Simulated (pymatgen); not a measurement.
# From powder lines to a crystal structure

Au, with a density of 19.41 g/cm³, gives this powder pattern with Cu Kα radiation (1.5418 Å). What is its structure?

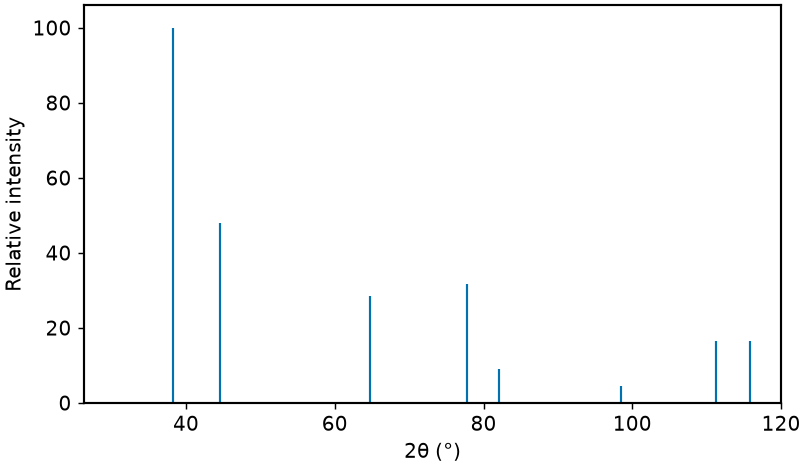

## Solution

1. With Cu Kα radiation (1.5418 Å) the first seven lines stand at 2θ = 38.30°, 44.52°, 64.79°, 77.84°, 82.01°, 98.52° and 111.31°. Their sin² θ stand to each other as 3, 4, 8, 11, 12, 16 and 19, sums of three squares. Only lines with all indices odd or all even occur, so the lattice is face-centred cubic, with a = 4.070 Å.
2. An atom weighs 197.0 g/mol. With the density of 19.41 g/cm³ the cell holds ρa³N_A/M = 4.00 of them, so four.
3. Four atoms a cell is one on each lattice point, so nothing is left to place.

Au is face-centred cubic, space group Fm3̄m, a = 4.070 Å. Each atom has twelve neighbours at a/√2 = 2.88 Å. (The pattern is a simulation.)

Cost of the run (pymatgen, X-ray powder pattern, Au): 3.6 s of wall time on 1 thread of Arm Neoverse N1, shared host.
